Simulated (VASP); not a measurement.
# Density of states of TlBi₂

TlBi₂ (space group P6/mmm, No. 191), with a = 5.733 Å and c = 3.328 Å. Computed with rev-vdW-DF2 in VASP (7 × 7 × 10 k-points). The cell was relaxed with rev-vdW-DF2. Zero is the Fermi level.

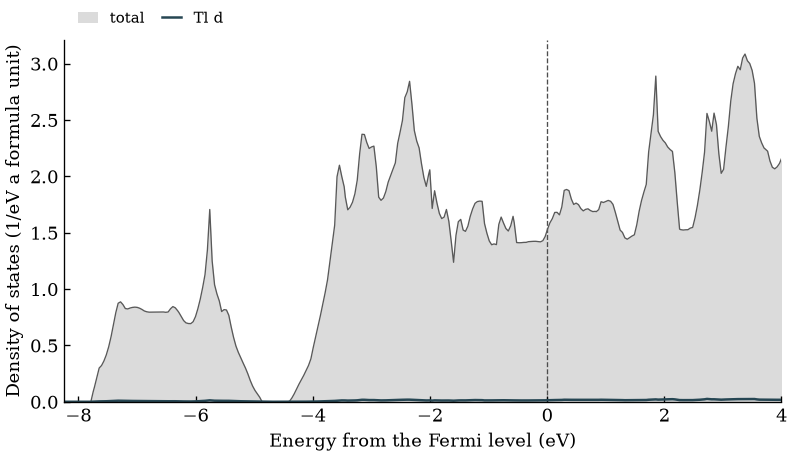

The density of states at the Fermi level is 1.5 per eV and formula unit. The filled states reach without a break from zero down to about −4.3 eV and hold 7 electrons a formula unit. The next group, from −7.7 to −4.9 eV, holds 2 electrons. The run's other 34 electrons a formula unit lie deeper. The curves by orbital count only what lies inside spheres round the atoms. No spin–orbit coupling is included, which for Bi and Tl changes the states noticeably.

Run time: 80 s on 2 MPI ranks of Intel Xeon 6975P-C (Granite Rapids), shared host (VASP, SCF and DOS, rev-vdW-DF2, TlBi2, 3 atoms, k-mesh 7×7×10, cutoff 400 eV).
